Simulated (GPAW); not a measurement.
# MoSe2 (R3m): G0W0 on several meshes in GPAW

Aim: the GW shift of MoSe2 (R3m) against the k mesh.

Method: LDA and many-body steps on it, plane waves, in GPAW 26.7.0.

### 1. The starting structure

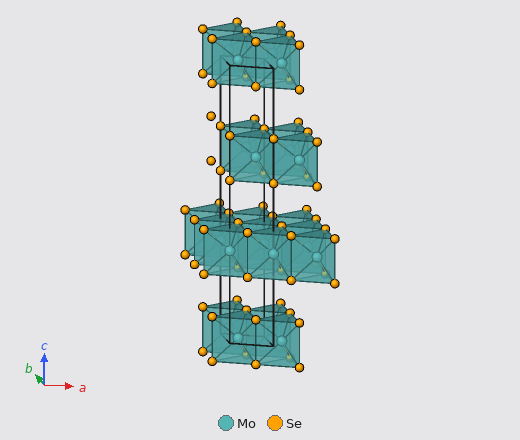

Start, viewed slightly off an axis; molybdenum teal, selenium orange. 2×2×1 cells are drawn. This picture shows the conventional cell, with its axes. Bonds to atoms that aren't drawn are left out. Some periodic images of atoms are drawn too.

As a file:

```cif
data_structure
_symmetry_space_group_name_H-M 'R3m:H'
_symmetry_Int_Tables_number 160
_cell_length_a 3.3201
_cell_length_b 3.3201
_cell_length_c 20.5794
_cell_angle_alpha 90.000
_cell_angle_beta 90.000
_cell_angle_gamma 120.000
_cell_volume 196.46
loop_
_atom_site_label
_atom_site_type_symbol
_atom_site_symmetry_multiplicity
_atom_site_Wyckoff_symbol
_atom_site_fract_x
_atom_site_fract_y
_atom_site_fract_z
_atom_site_occupancy
Mo1 Mo 3 a 0.00000 0.00000 0.33324 1
Se1 Se 3 a 0.33333 0.66667 0.25282 1
Se2 Se 3 a 0.66667 0.33333 0.08027 1
```

The cell and positions are those that the Materials Project relaxed with its own functionals (PBE, PBE+U or r2SCAN), kept fixed.

### 2. Empty states on the mesh, 4×4×4 mesh, 158 bands

This step: GPAW 26.7.0; DFT, LDA, plane waves, PAW.

The sums over transitions need many empty states on a uniform mesh; this step solves for them.

File run.py:

```python
import json
import numpy as np
from gpaw.mpi import world
from gpaw import GPAW

calc = GPAW('gs.gpw').fixed_density(kpts={'size': (4, 4, 4), 'gamma': True},
    parallel={'domain': 1, 'band': 1},
    txt='nscf.txt')
calc.diagonalize_full_hamiltonian(nbands=158)
calc.write('full.gpw', mode='all')
res = {}
kpts = calc.get_ibz_k_points()
res['kpts'] = kpts
res['eigenvalues'] = [calc.get_eigenvalues(kpt=k) for k in range(len(kpts))]
res['n_electrons'] = calc.get_number_of_electrons()

if world.rank == 0:
    with open('result.json', 'w') as f:
        json.dump(res, f, default=lambda x: x.tolist())
```

The run is started by

```
$ mpirun -n 4 gpaw python run.py
```

Numbers of over 12 decimals in the logs are rounded to 6 here.

Log:

```text
Diagonalizing LCAO Hamiltonian
Converting LCAO to pw mode
convergence criteria:
- Maximum integral of absolute [eigenst]ate change: 4e-08 eV^2 / valence electron
maximum number of iterations: 100

SCF iterations
|iter     |     time |      energy | eigst |  dens |
|iter:   1|  |             | +0.40 |       |
|iter:   2|  |             | -1.29 |       |
|iter:   3|  |             | -2.65 |       |
|iter:   4|  |             | -3.96 |       |
|iter:   5|  |             | -5.01 |       |
|iter:   6|  |             | -6.15 |       |
|iter:   7|  |             | -7.06 |       |
|iter:   8|  |             | -7.79c|       |
SCF steps: 8
  __  _  _
 | _ |_)|_||  |
 |__||  | ||/\| - 26.7.0

Input parameters:
  mode=PW(ecut=450.000000),
  convergence={'density': 1e-06, 'bands': -3},
  gpts=array([35, 35, 35]),
  kpts=MonkhorstPack(size=(4, 4, 4), gamma=True),
  maxiter=100,
  nbands=20,
  occupations=Occupations(name='fermi-dirac', width=0.001, fixmagmom=False),
  parallel={'domain': 1, 'band': 1},
  xc=XC(name='LDA')
Matrix size: 1420x1420
# Writing to full.gpw (mode='all')
  [... matrices ...]

timing:  # [seconds]
  Total: 19.709  # ━━━━━━━━━━━━━━━━━━━━━━━━━━━━━━━━━━━━━━━━━━━━━━━━━━━━━━━━━━
```

Wall time 28 s (4 MPI ranks of Arm Neoverse V1, shared host); peak memory 1.6 GiB.

Numbers from this step:

| Property | Result |
| --- | --- |
| gap | 1.306 eV |
| k of the valence top | 0.5, 0.5, 0.5 |
| k of the conduction bottom | 0.25, 0, 0 |
| least direct gap | 2.019 eV |
| k points computed | 13 |
| lowest point of the top converged band, above the valence top | 87.3038 eV |

On this mesh the gap is 1.306 eV.

### 3. 4×4×4

Now the one-shot GW correction: screening in the RPA, then the self-energy of the levels asked for.

This step: G0W0 on LDA, plane waves, PAW.

File run.py:

```python
import json
import numpy as np
from gpaw.mpi import world
from gpaw.response.g0w0 import G0W0

gw = G0W0('full.gpw',
    filename='gw',
    kpts=[0, 1, 2, 12],
    bands=(11, 15),
    ecut=60,
    nbands=69,
    integrate_gamma='WS',
    ppa=True)
gw.calculate()
res = {mode: {k: v for k, v in r.items() if k != 'sigma_eskwn'}
       for mode, r in gw.all_results.items()}

if world.rank == 0:
    with open('result.json', 'w') as f:
        json.dump(res, f, default=lambda x: x.tolist())
```

The run is started by

```
$ mpirun -n 4 gpaw python run.py
```

Log:

```text
Using integrator: PointIntegrator
FrequencyGridDescriptor(from 0.000+0.000j to 0.000+27.211j eV, 2 points)
Nonperiodic BCs:  [False False False]
Using integrator: PointIntegrator
FrequencyGridDescriptor(from 0.000+0.000j to 0.000+27.211j eV, 2 points)
Nonperiodic BCs:  [False False False]
  ___  _ _ _
 |   || | | |
 | | || | | |
 |__ ||_____|
 |___|

BZ k-points: Symmetries present (total): 6

  [... matrices ...]
64 k-points: 4 x 4 x 4 Monkhorst-Pack grid + [1/8,1/8,1/8]
13 k-points in the irreducible part of the Brillouin zone
       k-points in crystal coordinates                weights
   0:     0.00000000    0.00000000    0.00000000          1/64
   1:     0.25000000    0.00000000   -0.25000000          6/64
   2:     0.25000000    0.00000000    0.00000000          6/64
   3:     0.25000000    0.25000000   -0.25000000          6/64
   4:     0.25000000    0.25000000    0.00000000          6/64
   5:     0.25000000    0.25000000    0.25000000          2/64
   6:     0.50000000    0.00000000    0.00000000          3/64
   7:     0.50000000    0.25000000   -0.25000000          6/64
   8:     0.50000000    0.25000000    0.00000000         12/64
   9:     0.50000000    0.25000000    0.25000000          6/64
          ...
  12:     0.50000000    0.50000000    0.50000000          1/64

Distributing spins, k-points and bands (1 x 4 x 4) over 4 processes
Number of blocks: 1

Quasi particle states:
k-points (IBZ indices): [0, 1, 2, 12]
Band range: (11, 15)
  [... matrices ...]
Computational parameters:
Plane wave cut-off: 60 eV
Number of bands: 69
Coulomb cutoff: None
Broadening: 0.1 eV

fxc modes: GW
Kernel: RPA
Using Godby-Needs plasmon-pole approximation:
  Fitting energy: i*E0, E0 = 1.000 Hartree
Summing all q:

Calculating screened Coulomb potential
No Coulomb truncation
FrequencyGridDescriptor(from 0.000+0.000j to 0.000+27.211j eV, 2 points)
Removing empty qpoint cache files...

Calculating chi0 body with:
    Ground state adapter containing:
    Number of spins: 1
    Number of kpoints: 64
    Number of irreducible kpoints: 13
    Number of completely occupied states: 13
    Number of partially occupied states: 13
    Occupied states memory: 8.504868 M / cpu

    Linear response parametrization:
    q_c: [0.0, 0.0, 0.0]
    Number of frequency points: 2
    Planewave cutoff: 60.0
    Number of bands: 69
    Number of planewaves: 69
    Broadening (eta): 1e-06
    comm.size: 4
    kncomm.size: 4
    blockcomm.size: 1

    Memory estimate of potentially large arrays:
        chi0_wGG: 0.145294 M / cpu
Integrating chi0 body.

Symmetries of q_c:
    Direct symmetries (Uq -> q): 6
    Indirect symmetries (TUq -> q): 6
In total 12 allowed symmetries.

  [... matrices ...]
13 groups of equivalent kpoints. 79.6875% reduction.

Integral kind: response function
Integrating chi0 head and wings.

Symmetries of q_c:
    Direct symmetries (Uq -> q): 6
    Indirect symmetries (TUq -> q): 6
In total 12 allowed symmetries.

  [... matrices ...]
13 groups of equivalent kpoints. 79.6875% reduction.

Integral kind: response function wings

Calculating chi0 body with:
    Ground state adapter containing:
    Number of spins: 1
    Number of kpoints: 64
    Number of irreducible kpoints: 13
    Number of completely occupied states: 13
    Number of partially occupied states: 13
    Occupied states memory: 8.504868 M / cpu

[... the further q-points ...]

Results:
f:      Occupation numbers
eps:     KS-eigenvalues [eV]
vxc:     KS vxc [eV]
exx:     Exact exchange [eV]
sigma:   Self-energies [eV]
dsigma:  Self-energy derivatives
Z:       Renormalization factors
qp:      QP-energies [eV]

k-point 0 (0): (0.000, 0.000, 0.000)                GW
band       f     eps     vxc     exx   sigma  dsigma       Z      qp
                                                                   GW
  11   1.000   5.796 -15.666 -17.623   2.143  -0.257   0.796   5.944
  12   1.000   6.043 -17.430 -18.065   1.398  -0.282   0.780   6.638
  13   0.000   9.405 -18.516 -13.860  -3.080  -0.266   0.790  10.649
  14   0.000   9.405 -18.516 -13.860  -3.080  -0.266   0.790  10.649

k-point 1 (1): (0.250, 0.000, -0.250)                GW
band       f     eps     vxc     exx   sigma  dsigma       Z      qp
                                                                   GW
  11   1.000   5.036 -16.709 -18.841   2.469  -0.273   0.785   5.302
  12   1.000   6.184 -18.623 -19.081   1.383  -0.284   0.779   6.905
[...]
k-point 2 (2): (0.250, 0.000, 0.000)                GW
band       f     eps     vxc     exx   sigma  dsigma       Z      qp
                                                                   GW
[...]
k-point 3 (12): (0.500, 0.500, 0.500)                GW
band       f     eps     vxc     exx   sigma  dsigma       Z      qp
                                                                   GW
[...]
12   1.000   6.876 -19.238 -19.431   1.181  -0.283   0.780   7.646
  13   0.000   9.462 -18.578 -13.879  -3.114  -0.267   0.789  10.714
  14   0.000   9.462 -18.578 -13.879  -3.114  -0.267   0.789  10.714
```

Wall time 97 s (4 MPI ranks); peak memory 1.8 GiB; 6.5 min of CPU time.

Numbers from this step:

```
G0W0 gap on the mesh                         : 1.713 eV
least direct G0W0 gap on the computed points : 2.547 eV
Z at the valence top                         : 0.7797
Z at the conduction bottom                   : 0.7871
starting gap on the mesh                     : 1.306 eV
k of the valence top                         : 0.5, 0.5, 0.5
k of the conduction bottom                   : 0.25, 0, 0
```

The gap on the mesh goes from 1.31 eV to 1.71 eV, a correction of +0.41 eV.

### 4. Empty states on the mesh, 2×2×2 mesh, 79 bands

This step: DFT, LDA, plane waves, PAW.

File run.py:

```python
import json
import numpy as np
from gpaw.mpi import world
from gpaw import GPAW

calc = GPAW('gs.gpw').fixed_density(kpts={'size': (2, 2, 2), 'gamma': True},
    nbands=92,
    convergence={'bands': 79},
    txt='nscf.txt')
calc.write('full.gpw', mode='all')
res = {}
kpts = calc.get_ibz_k_points()
res['kpts'] = kpts
res['eigenvalues'] = [calc.get_eigenvalues(kpt=k) for k in range(len(kpts))]
res['n_electrons'] = calc.get_number_of_electrons()

if world.rank == 0:
    with open('result.json', 'w') as f:
        json.dump(res, f, default=lambda x: x.tolist())
```

The run is started by

```
$ mpirun -n 4 gpaw python run.py
```

Log:

```text
Diagonalizing LCAO Hamiltonian
Converting LCAO to pw mode
convergence criteria:
- Maximum integral of absolute [eigenst]ate change: 4e-08 eV^2 / valence electron
maximum number of iterations: 100

SCF iterations
|iter     |     time |      energy | eigst |  dens |
|iter:   1|  |             | +3.85 |       |
|iter:   2|  |             | +2.61 |       |
|iter:   3|  |             | +1.46 |       |
[...]
|iter:  11|  |             | -6.08 |       |
|iter:  12|  |             | -6.93 |       |
|iter:  13|  |             | -7.50c|       |
SCF steps: 13
  __  _  _
 | _ |_)|_||  |
 |__||  | ||/\| - 26.7.0

Input parameters:
  mode=PW(ecut=450.000000),
  convergence={'bands': 79},
  gpts=array([35, 35, 35]),
  kpts=MonkhorstPack(size=(2, 2, 2), gamma=True),
  maxiter=100,
  nbands=92,
  occupations=Occupations(name='fermi-dirac', width=0.001, fixmagmom=False),
  parallel={},
  xc=XC(name='LDA')
# Writing to full.gpw (mode='all')
  [... matrices ...]

timing:  # [seconds]
  Total: 0.030  # ━━━━━━━━━━━━━━━━━━━━━━━━━━━━━━━━━━━━━━━━━━━━━━━━━━━━━━━━━━━
```

Elapsed: 13 s, on 4 MPI ranks; peak memory 0.91 GiB; 53 s of CPU time.

Numbers from this step:

```
gap                                                           : 1.554 eV
k of the valence top                                          : 0.5, 0.5, 0.5
k of the conduction bottom                                    : 0.5, 0.5, 0
least direct gap                                              : 2.448 eV
k points computed                                             : 4
lowest point of the top converged band, above the valence top : 49.06 eV
```

On this mesh the gap is 1.554 eV.

### 5. 2×2×2

This step: G0W0 on LDA, plane waves, PAW.

File run.py:

```python
import json
import numpy as np
from gpaw.mpi import world
from gpaw.response.g0w0 import G0W0

gw = G0W0('full.gpw',
    filename='gw',
    kpts=[0, 2, 3],
    bands=(11, 15),
    ecut=60,
    nbands=69,
    integrate_gamma='WS',
    ppa=True)
gw.calculate()
res = {mode: {k: v for k, v in r.items() if k != 'sigma_eskwn'}
       for mode, r in gw.all_results.items()}

if world.rank == 0:
    with open('result.json', 'w') as f:
        json.dump(res, f, default=lambda x: x.tolist())
```

The run is started by

```
$ mpirun -n 4 gpaw python run.py
```

Log:

```text
Using integrator: PointIntegrator
FrequencyGridDescriptor(from 0.000+0.000j to 0.000+27.211j eV, 2 points)
Nonperiodic BCs:  [False False False]
Using integrator: PointIntegrator
FrequencyGridDescriptor(from 0.000+0.000j to 0.000+27.211j eV, 2 points)
Nonperiodic BCs:  [False False False]
  ___  _ _ _
 |   || | | |
 | | || | | |
 |__ ||_____|
 |___|

BZ k-points: Symmetries present (total): 6

  [... matrices ...]
8 k-points: 2 x 2 x 2 Monkhorst-Pack grid + [1/4,1/4,1/4]
4 k-points in the irreducible part of the Brillouin zone
       k-points in crystal coordinates                weights
   0:     0.00000000    0.00000000    0.00000000          1/8
   1:     0.50000000    0.00000000    0.00000000          3/8
   2:     0.50000000    0.50000000    0.00000000          3/8
   3:     0.50000000    0.50000000    0.50000000          1/8

Distributing spins, k-points and bands (1 x 3 x 4) over 4 processes
Number of blocks: 1

Quasi particle states:
k-points (IBZ indices): [0, 2, 3]
Band range: (11, 15)
  [... matrices ...]
Computational parameters:
Plane wave cut-off: 60 eV
Number of bands: 69
Coulomb cutoff: None
Broadening: 0.1 eV

fxc modes: GW
Kernel: RPA
Using Godby-Needs plasmon-pole approximation:
  Fitting energy: i*E0, E0 = 1.000 Hartree
Summing all q:

Calculating screened Coulomb potential
No Coulomb truncation
FrequencyGridDescriptor(from 0.000+0.000j to 0.000+27.211j eV, 2 points)
Removing empty qpoint cache files...

Calculating chi0 body with:
    Ground state adapter containing:
    Number of spins: 1
    Number of kpoints: 8
    Number of irreducible kpoints: 4
    Number of completely occupied states: 13
    Number of partially occupied states: 13
    Occupied states memory: 8.504868 M / cpu

    Linear response parametrization:
    q_c: [0.0, 0.0, 0.0]
[...]
chi0_wGG: 0.145294 M / cpu
Integrating chi0 body.

Symmetries of q_c:
    Direct symmetries (Uq -> q): 6
    Indirect symmetries (TUq -> q): 6
In total 12 allowed symmetries.

  [... matrices ...]
4 groups of equivalent kpoints. 50.0% reduction.

Integral kind: response function
Integrating chi0 head and wings.

Symmetries of q_c:
    Direct symmetries (Uq -> q): 6
    Indirect symmetries (TUq -> q): 6
In total 12 allowed symmetries.

  [... matrices ...]
4 groups of equivalent kpoints. 50.0% reduction.

Integral kind: response function wings

Calculating chi0 body with:
    Ground state adapter containing:
    Number of spins: 1
    Number of kpoints: 8
    Number of irreducible kpoints: 4
    Number of completely occupied states: 13
    Number of partially occupied states: 13
    Occupied states memory: 8.504868 M / cpu

    Linear response parametrization:
[... the further q-points ...]

Results:
f:      Occupation numbers
eps:     KS-eigenvalues [eV]
vxc:     KS vxc [eV]
exx:     Exact exchange [eV]
sigma:   Self-energies [eV]
dsigma:  Self-energy derivatives
Z:       Renormalization factors
qp:      QP-energies [eV]

k-point 0 (0): (0.000, 0.000, 0.000)                GW
band       f     eps     vxc     exx   sigma  dsigma       Z      qp
                                                                   GW
  11   1.000   5.796 -15.666 -18.109   2.512  -0.252   0.799   5.850
  12   1.000   6.043 -17.430 -18.904   2.069  -0.277   0.783   6.509
  13   0.000   9.405 -18.516 -13.569  -3.310  -0.262   0.792  10.701
[...]
k-point 1 (2): (0.500, 0.500, 0.000)                GW
band       f     eps     vxc     exx   sigma  dsigma       Z      qp
                                                                   GW
[...]
k-point 2 (3): (0.500, 0.500, 0.500)                GW
band       f     eps     vxc     exx   sigma  dsigma       Z      qp
                                                                   GW
[...]
13   0.000   9.462 -18.578 -13.605  -3.326  -0.263   0.792  10.767
  14   0.000   9.462 -18.578 -13.605  -3.326  -0.263   0.792  10.767
```

Elapsed: 11 s, on 4 MPI ranks; peak memory 1.3 GiB.

This step gave:

```
G0W0 gap on the points computed              : 2.743 eV
least direct G0W0 gap on the computed points : 3.251 eV
Z at the valence top                         : 0.7827
Z at the conduction bottom                   : 0.7721
starting gap on the mesh                     : 1.554 eV
k of the valence top                         : 0.5, 0.5, 0.5
k of the conduction bottom                   : 0.5, 0.5, 0
```

Against G0W0 in GPAW (4×4×4 mesh, 69 bands, screening to 60 eV, Godby-Needs plasmon pole), the gap moves by +1.030 eV.

### 6. Side by side

Times are wall times on 4 MPI ranks of Arm Neoverse V1, shared host, good to a factor of about two.

| run | mesh | bands | screening cutoff (eV) | DFT gap (eV) | gap on the mesh (eV) | direct (eV) | time |
| --- | --- | --- | --- | --- | --- | --- | --- |
| 4×4×4 | 4×4×4 | 69 | 60 | 1.306 | 1.713 | 2.547 | 97 s |
| 2×2×2 | 2×2×2 | 69 | 60 | 1.554 | 2.743 | 3.251 | 11 s |

### 7. Summary of results

| Quantity | Value |
| --- | --- |
| 4×4×4 | 1.713 eV |
| 2×2×2 | 2.743 eV |
| known limits | not at the basis limit; no spin-orbit coupling; coarse k mesh |

What this shows: 2×2×2: +1.030 eV against 4×4×4, +0.248 eV of it in the start. Bands and cutoff are finite, so the gap is not at the basis limit. The miss can reach some tenths of an eV and take either sign; the mesh is an error of its own. These stock PAW sets were not made for GW; the filled d or f shell of Se lies in the frozen core, which bears on start and correction. A denser mesh or path gives a starting gap of 1.13 eV: the GW mesh misses a band edge, so its gaps are not the fundamental one. The many-body steps are scalar-relativistic: spin-orbit coupling is not in them.

[Paths, hosts, dates, memory and timing lines, banners, echoed tables and standing remarks are left out of the program output.]

[Logs are printed without paths, hosts, clocks, repeated set-up lines and the standing remarks that a program may print on its own settings, such as how far it seeks lower states.]

[Runs of the session that timed out or met a known fault of the program may be left out.]

[Hosts, paths, dates, database ids (printed as entryN), source tags and the programs' standing remarks are cut or masked in the printed files.]
